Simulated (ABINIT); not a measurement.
# Electron bands of BN

Qingsongite (BN) in the cubic space group F4̄3m; a = 3.615 Å. These bands were calculated in ABINIT with the PBE functional (a plane-wave cutoff of 980 eV). Dots are the computed points. Zero is the top of the valence band.

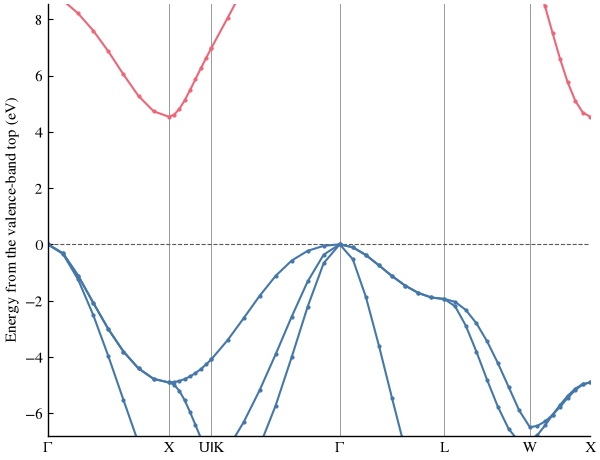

On the lines shown, the highest filled state is at Γ, the lowest empty one at X. That makes an indirect gap of 4.54 eV. Vertical transitions start at 8.88 eV, at Γ. PBE as a rule gives too small a gap, so the measured one is probably larger.

Wall times in the study that this comes from, which may hold more runs than are used here (ABINIT, PBE, BN, 2 atoms, cutoff 36 Ha), all on 8 MPI ranks of AMD EPYC 9R45 (Zen 5), shared host:

| run | k-mesh | wall time |
| --- | --- | --- |
| SCF | 10×10×10 | 2.3 s |
| bands | – | 2 s |

Each time is that of one step. Some steps read the files of earlier runs, which need not all be listed here.
